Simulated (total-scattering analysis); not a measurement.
# Simulated diffraction from liquid fluorobenzene

768 atoms of liquid fluorobenzene at 280 K were simulated by classical molecular dynamics, MMFF94 bonds, angles, torsions, charges and radii (Halgren, J. Comput. Chem. 17, 490 (1996)) in harmonic and 12-6 forms. The density is 1.02 g/cm³, the mean pressure −0.1 GPa at fixed volume. All curves are averages over 8.0 ps.

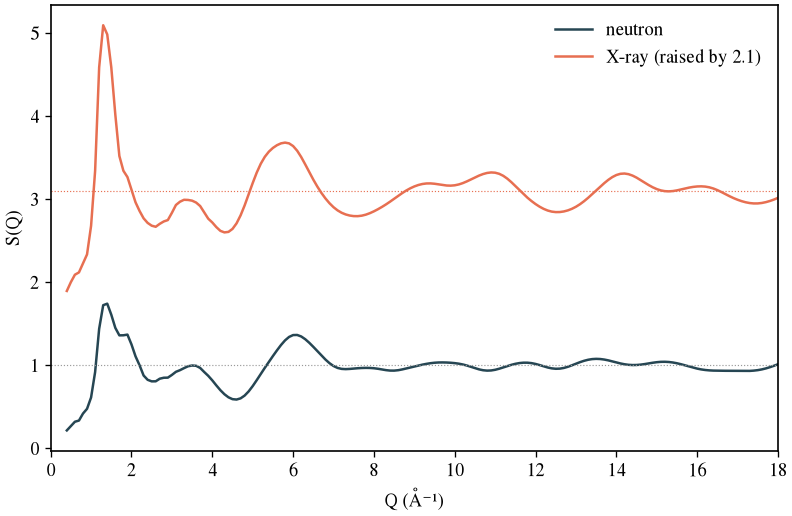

The X-ray curve is highest at Q = 1.33 Å⁻¹ (S ≈ 3.0), the neutron curve at 1.36 Å⁻¹ (S ≈ 1.8). The two differ because they weigh the pairs of atoms differently: C–C counts for 52 % with X-rays (at Q = 0, by the numbers of electrons) and 26 % with neutrons, C–H for 14 % and 43 %. For neutrons all hydrogen is taken as deuterium. The first clear peak of the X-ray curve, at 1.33 Å⁻¹, stands for a repeat length of 2π/Q = 4.72 Å. S(Q) may fall below zero in this (Faber–Ziman) form, because a smooth part from the difference between the atoms, ⟨f²⟩ − ⟨f⟩², is taken off first.

The run (LAMMPS, dynamics of 48300 steps in all, H5C6F, 768 atoms) took 100 s on 1 thread of Arm Neoverse V2, shared host.

[The MMFF94 radii named for the starting cell were scaled by 0.96; in molecules described by MMFF94, hydrogen bound to N, O or S took a small fixed 12-6 site in their place.]
